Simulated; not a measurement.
# Migration path: V_F in NaBF₄

An F vacancy in NaBF₄ (Cmcm), in a supercell of 48 atoms with charge +1. A path for an F atom between two relaxed sites was found by the nudged elastic band method with seven images, the highest of which climbs to the saddle (PBEsol). Points are images; the line only guides the eye.

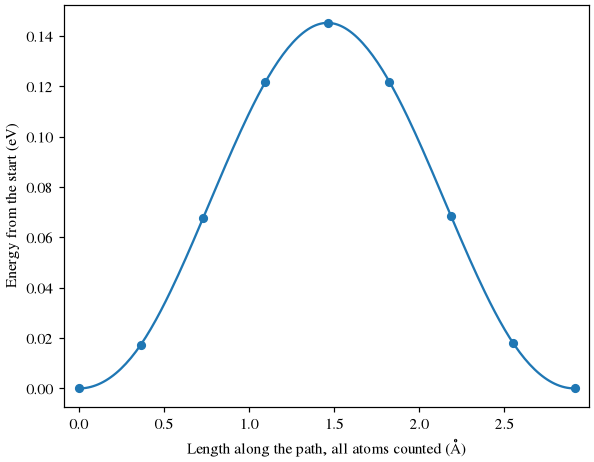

The barrier is 0.15 eV, the same both ways to within 0.01 eV. At the highest image the moving F atom is 1.31 Å from its nearest neighbour, a B atom, against 1.32 Å at the start. With an assumed attempt frequency of 10¹³ per second, that means about 6.0 × 10¹¹ hops per second at 600 K. No image-charge correction is applied; it largely cancels along a path at fixed charge. The host's structure is taken as given; whether NaBF₄ has it at room conditions isn't tested.

Values given without a source come from calculations.

The run (nudged elastic band, PBEsol, Na8B8F31, 47 atoms, charge +1, k-mesh 1×1×1, cutoff 420 eV) took 1.9 min on 4 threads of Intel Xeon 6975P-C (Granite Rapids), shared host.
